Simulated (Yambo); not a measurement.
# Optical absorption of SiC with and without excitons

Moissanite 3C (SiC), space group F4̄3m (No. 216), a = 4.358 Å. Yambo solved the Bethe–Salpeter equation on PBE bands, whose empty ones were raised by 0.99 eV, with 3 filled and 4 empty bands. The dashed curve leaves the interaction of electron and hole out. All lines were widened by a Gaussian of 0.52 eV.

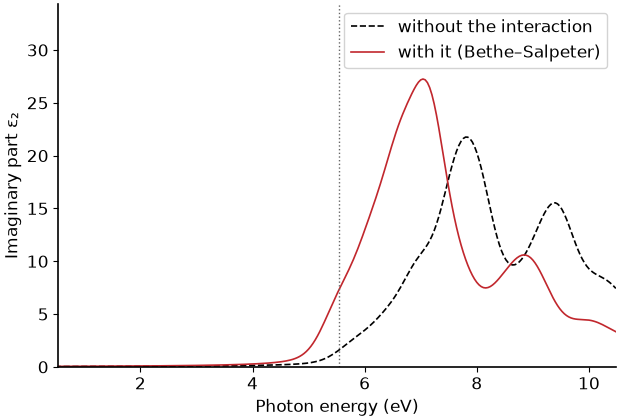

The dotted line marks the smallest vertical gap on the mesh, 5.54 eV. The interaction adds strength to the first part of the spectrum. The tallest peak lies at 7.0 eV with the interaction and at 7.8 eV without.

On a mesh of 12 × 12 × 12 k-points a binding energy isn't settled, but the trend is clear. All energies rest on the gap that was put in, which can be off by over 1 eV. Only the bands nearest the gap take part, so both curves lack strength, most of all at high energy.

Values given without a source come from calculations.

Cost of the run (Yambo, BSE, from stored screening, PBE, SiC, 2 atoms, k-mesh 12×12×12, cutoff 74 Ry, 4 empty bands): 5.4 min of wall time on 4 MPI ranks of Arm Neoverse V1, shared host. The earlier runs whose files it reads are not counted.
